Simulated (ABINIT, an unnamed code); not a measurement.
**Quasiparticle gap of TePb (Fm-3m) in ABINIT**

Aim: the G0W0 gap of TePb (Fm-3m) on PBE, step by step.

Main program and level: ABINIT 10.8.3; PBE and many-body steps on it, plane waves.

**Experimental background.**

- Gap 0.19 eV: electronic band gap at 4 K; 4 K; bulk crystal (quoted in “Lattice Properties of PbX (X = S, Se, Te): Experimental Studies and ab initio Calculations Including Spin-Orbit Effects”, 2008, arxiv:0808.3152).

- Gap 0.37 eV: thermally activated gap from Seebeck maximum; Seebeck coefficient maximum; bulk crystal (Bridgman-grown p-type crystal, maximum near 450-500 K) (“Site-Specific Contributions to the Band Inversion in a Topological Crystalline Insulator”, 2015, arxiv:1506.06328).

- Gap 0.32 eV: direct gap at L; earlier experiment (Expt. column of Table 1); 300 K; bulk crystal (literature value) (quoted in “Electronic band structure of epitaxial PbTe (111) thin films observed by angle-resolved photoemission spectroscopy”, 2017, arxiv:1704.07516).

### 1. The structure

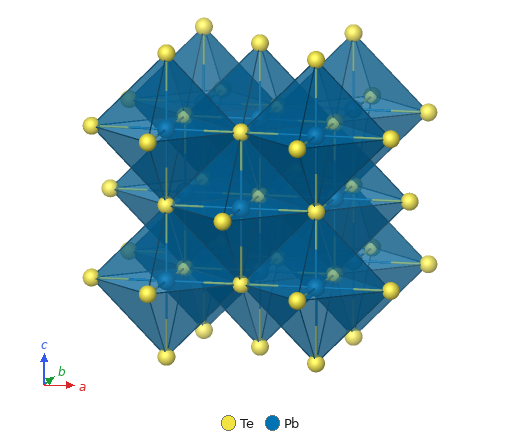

The cell as given, slightly off an axis (tellurium yellow, lead blue). This picture shows the conventional cell, with its axes. Some periodic images of atoms are drawn too.

The cell and positions come from the Crystallography Open Database and are kept as given unless a step says otherwise. Spin-orbit coupling is left out unless a step names it.

### 2. Ground state

This step: ABINIT 10.8.3; DFT, PBE, plane waves, norm-conserving pseudopotentials.

The ground-state density comes first.

Contents of run.abi:

```
acell 3*1.0 Angstrom
rprim 
  -0.000000000000 3.231000000000 3.231000000000
  3.231000000000 0.000000000000 3.231000000000
  3.231000000000 3.231000000000 0.000000000000
ntypat 2
znucl 52 82
natom 2
typat 1 2
xred 
  0.500000000000 0.500000000000 0.500000000000
  0.000000000000 0.000000000000 0.000000000000
pp_dirpath "pseudos"
pseudos "Te.upf, Pb.upf"
ecut 39
ngkpt 6 6 6
nshiftk 1
shiftk 0 0 0
kptopt 1
chksymbreak 0
nband 28
occopt 1
tolvrs 1e-10
nstep 60
prtwf 0
optforces 0
optstress 0
indata_prefix "in"
outdata_prefix "out"
tmpdata_prefix "tmp"
```

On the command line:

```sh
$ OMP_NUM_THREADS=1 mpirun -n 8 abinit run.abi > log
```

Numbers of over 12 decimals in the logs are rounded to 6 here.

Output:

```text
.Version 10.8.3 of ABINIT. v10.8.2 released Aug 2026.

 Symmetries : space group Fm -3 m (#225); Bravais cF (face-center cubic)
================================================================================
 Values of the parameters that define the memory need of the present run
     intxc =       0    ionmov =       0      iscf =       7    lmnmax =       8
     lnmax =       8     mgfft =      50  mpssoang =       4    mqgrid =    3001
     natom =       2  nloc_mem =       1    nspden =       1   nspinor =       1
    nsppol =       1      nsym =      48    n1xccc =    2501    ntypat =       2
    occopt =       1   xclevel =       2
-    mband =          28        mffmem =           1         mkmem =           2
       mpw =        5330          nfft =      125000          nkpt =          16
================================================================================
  Rough estimation (10% accuracy) of disk space for files :
================================================================================

--------------------------------------------------------------------------------
------------- Echo of variables that govern the present computation ------------
--------------------------------------------------------------------------------
 -outvars: echo values of preprocessed input variables --------
            acell      1.8897261259E+00  1.8897261259E+00  1.8897261259E+00 Bohr

      chksymbreak           0
             ecut      3.90000000E+01 Hartree
-          fftalg         312

              ixc     -101130
              kpt      0.00000000E+00  0.00000000E+00  0.00000000E+00
                       1.66666667E-01  0.00000000E+00  0.00000000E+00
                       3.33333333E-01  0.00000000E+00  0.00000000E+00
                       5.00000000E-01  0.00000000E+00  0.00000000E+00
                       1.66666667E-01  1.66666667E-01  0.00000000E+00
                       3.33333333E-01  1.66666667E-01  0.00000000E+00
                       5.00000000E-01  1.66666667E-01  0.00000000E+00
                      -3.33333333E-01  1.66666667E-01  0.00000000E+00
                      -1.66666667E-01  1.66666667E-01  0.00000000E+00
   [... 5 further rows ...]
                      -3.33333333E-01  3.33333333E-01  1.66666667E-01
                      -3.33333333E-01  5.00000000E-01  1.66666667E-01
         kptrlatt        6    0    0      0    6    0      0    0    6
          kptrlen      5.18086259E+01
P           mkmem           2
            natom           2
            nband          28
            ngfft          50      50      50
             nkpt          16
            nstep          60
             nsym          48
           ntypat           2
              occ      2.000000  2.000000  2.000000  2.000000  2.000000  2.000000
                       2.000000  2.000000  2.000000  2.000000  2.000000  2.000000
                       2.000000  2.000000  2.000000  2.000000  2.000000  2.000000
                       2.000000  2.000000  2.000000  2.000000  2.000000  0.000000
                       0.000000  0.000000  0.000000  0.000000
        optforces           0
        optstress           0
            prtwf           0
            rprim     -0.0000000000E+00  3.2310000000E+00  3.2310000000E+00
[...]
spgroup         225

           tolvrs      1.00000000E-10

             xred      5.0000000000E-01  5.0000000000E-01  5.0000000000E-01
[...]
znucl       52.00000   82.00000

================================================================================

 chkinp: Checking input parameters for consistency.

================================================================================
== DATASET  1 ==================================================================
-   mpi_nproc: 8, omp_nthreads: 1 (-1 if OMP is not activated)

--- !DatasetInfo
iteration_state: {dtset: 1, }
dimensions: {natom: 2, nkpt: 16, mband: 28, nsppol: 1, nspinor: 1, nspden: 1, mpw: 5330, }
cutoff_energies: {ecut:  39.0, pawecutdg:  -1.0, }
electrons: {nelect:   4.60000000E+01, charge:   0.00000000E+00, occopt:   1.00000000E+00, tsmear:   1.00000000E-02, }

 Real(R)+Recip(G) space primitive vectors, cartesian coordinates (Bohr,Bohr^-1):
 R(1)=  0.0000000  6.1057051  6.1057051  G(1)= -0.0818906  0.0818906  0.0818906
 R(2)=  6.1057051  0.0000000  6.1057051  G(2)=  0.0818906 -0.0818906  0.0818906
 R(3)=  6.1057051  6.1057051  0.0000000  G(3)=  0.0818906  0.0818906 -0.0818906
 Unit cell volume ucvol=  4.5523692E+02 bohr^3
 Angles (23,13,12)=  6.00000000E+01  6.00000000E+01  6.00000000E+01 degrees

 getcut: wavevector=  0.0000  0.0000  0.0000  ngfft=  50  50  50
         ecut(hartree)=     39.000   => boxcut(ratio)=   2.06061

--- Pseudopotential description ------------------------------------------------
- Te Generated using ONCVPSP code by D. R. Hamann
- 52.00000  24.00000  220131                  znucl, zion, pspdat
12 -101130 3 -1 1294                          pspcod,pspxc,lmax,lloc,mmax
     nproj     2     2     2     2
  pspatm : epsatm=   28.89495404
         --- l  ekb(1:nproj) -->
[...]
pspatm: atomic psp has been read  and splines computed

- Pb Generated using ONCVPSP code by D. R. Hamann
- 82.00000  22.00000  220131                  znucl, zion, pspdat
12 -101130 3 -1 1692                          pspcod,pspxc,lmax,lloc,mmax
     nproj     2     2     2     1
  pspatm : epsatm=   27.21822286
         --- l  ekb(1:nproj) -->
[...]
2    3.424574    0.432546
             3    9.337611
 pspatm: atomic psp has been read  and splines computed

   2.58120614E+03                                ecore*ucvol(ha*bohr**3)
--------------------------------------------------------------------------------

_setup2: Arith. and geom. avg. npw (full set) are    5295.940    5295.913

================================================================================

--- !BeginCycle
iteration_state: {dtset: 1, }
solver: {iscf: 7, nstep: 60, nline: 4, wfoptalg: 0, }
tolerances: {tolvrs: 1.00E-10, }

     iter   Etot(hartree)      deltaE(h)  residm     vres2
 ETOT  1  -489.75513023802    -4.898E+02 4.680E-01 1.026E+02
 ETOT  2  -490.29503621248    -5.399E-01 8.011E-03 3.748E+01
 ETOT  3  -490.30286741248    -7.831E-03 6.513E-04 6.436E-01
 ETOT  4  -490.30296971567    -1.023E-04 2.987E-04 2.769E-02
 ETOT  5  -490.30296999986    -2.842E-07 1.499E-02 8.759E-03
 ETOT  6  -490.30297107644    -1.077E-06 1.814E-03 2.851E-04
 ETOT  7  -490.30297110890    -3.246E-08 2.783E-04 3.583E-06
 ETOT  8  -490.30297110969    -7.925E-10 1.361E-05 2.931E-07
 ETOT  9  -490.30297110977    -7.361E-11 4.248E-06 1.094E-08
 ETOT 10  -490.30297110976     9.777E-12 3.589E-06 6.541E-12

 At SCF step   10       vres2   =  6.54E-12 < tolvrs=  1.00E-10 =>converged.

--- !ResultsGS
iteration_state: {dtset: 1, }
comment   : Summary of ground state results
lattice_vectors:
- [ -0.0000000,   6.1057051,   6.1057051, ]
- [  6.1057051,   0.0000000,   6.1057051, ]
- [  6.1057051,   6.1057051,   0.0000000, ]
lattice_lengths: [   8.63477,    8.63477,    8.63477, ]
lattice_angles: [ 60.000,  60.000,  60.000, ] # degrees, (23, 13, 12)
lattice_volume:   4.5523692E+02
convergence: {deltae:  9.777E-12, res2:  6.541E-12, residm:  3.589E-06, diffor:  0.000E+00, }
etotal    :  -4.90302971E+02
entropy   :   0.00000000E+00
fermie    :   2.65657788E-01
cartesian_stress_tensor: null
pressure_GPa: null
xred      :
- [  5.0000E-01,   5.0000E-01,   5.0000E-01, Te]
- [  0.0000E+00,   0.0000E+00,   0.0000E+00, Pb]
cartesian_forces: null
force_length_stats: {min: null, max: null, mean: null, }

 Integrated electronic density in atomic spheres:
 ------------------------------------------------
 Atom  Sphere_radius  Integrated_density
    1        2.00000         19.93984707
    2        2.00000         18.01506002
================================================================================

 ----iterations are completed or convergence reached----

 Mean square residual over all n,k,spin=   17.908E-09; max=  35.893E-07
 reduced coordinates (array xred) for    2 atoms
       0.500000000000      0.500000000000      0.500000000000
       0.000000000000      0.000000000000      0.000000000000
 rms dE/dt=  0.0000E+00; max dE/dt=  0.0000E+00; dE/dt below (all hartree)
    1       0.000000000000      0.000000000000      0.000000000000
    2       0.000000000000      0.000000000000      0.000000000000

 cartesian coordinates (angstrom) at end:
    1      3.231000     3.231000     3.231000
    2      0.000000     0.000000     0.000000
 length scales=  1.889726125908  1.889726125908  1.889726125908 bohr
              =  1.000000000000  1.000000000000  1.000000000000 angstroms
 prteigrs : about to open file out_EIG
 Fermi (or HOMO) energy (hartree) =   0.26566   Average Vxc (hartree)=  -0.36111
 Eigenvalues (hartree) for nkpt=  16  k points:
 kpt#   1, nband= 28, wtk=  0.00463, kpt=  0.0000  0.0000  0.0000 (reduced coord)
  -5.57534   -4.86605   -3.73818   -3.73818   -3.73818   -2.72304   -2.72304   -2.72304
  -1.06294   -1.06294   -1.06272   -1.06272   -1.06272   -0.34908   -0.34908   -0.34878
  -0.34878   -0.34878   -0.17603    0.05977    0.21621    0.21621    0.21621    0.41558
   0.41558    0.41558    0.47988    0.47988
 prteigrs : prtvol=0 or 1, do not print more k-points.

--- !EnergyTerms
iteration_state     : {dtset: 1, }
comment             : Components of total free energy in Hartree
kinetic             :  1.53508955468973E+02
hartree             :  1.59465928395627E+02
xc                  : -7.01572334167296E+01
Ewald energy        : -2.46110466109424E+02
psp_core            :  5.67002818078489E+00
local_psp           : -4.92244295250950E+02
non_local_psp       : -4.35888378038190E-01
total_energy        : -4.90302971109756E+02
total_energy_eV     : -1.33418235244196E+04
band_energy         : -7.29033197499027E+01

== END DATASET(S) ==============================================================
================================================================================

 -outvars: echo values of variables after computation  --------
           etotal     -4.9030297111E+02
            nband          28
             nkpt          16
          spgroup         225
 [... the other variables as echoed above ...]

 Calculation completed.
```

Elapsed: 14 s, on 8 MPI ranks of Intel Xeon Platinum 8488C (Sapphire Rapids), shared host; peak memory 0.77 GiB.

Numbers from this step:

```yaml
total_energy: -13341.8235 eV
gap: 0.7388 eV
k_of_the_valence_top: 0.5, 0, 0
k_of_the_conduction_bottom: 0.5, 0, 0
least_direct_gap: 0.7388 eV
```

The gap is direct, at (0.500, 0.000, 0.000).

(Part 1 of 3 ends here.)

[Paths, hosts, dates, memory and timing lines, banners, echoed tables and standing remarks are left out of the program output.]

[Logs are printed without paths, hosts, clocks, repeated set-up lines and the standing remarks that a program may print on its own settings, such as how far it seeks lower states.]

[Runs of the session that timed out or met a known fault of the program may be left out.]

[Hosts, paths, dates, database ids (printed as entryN), source tags and the programs' standing remarks are cut or masked in the printed files.]

[G0W0 gaps are taken among the corrected bands and points alone; a level outside them can change the order at an edge.]

[Where the unnamed code stands beside ABINIT at settings called matched, ABINIT's density can come from a denser mesh and the files from another edition; pairs whose starting gaps differed by over 0.03 eV were left out, so agreement reads better than it is.]
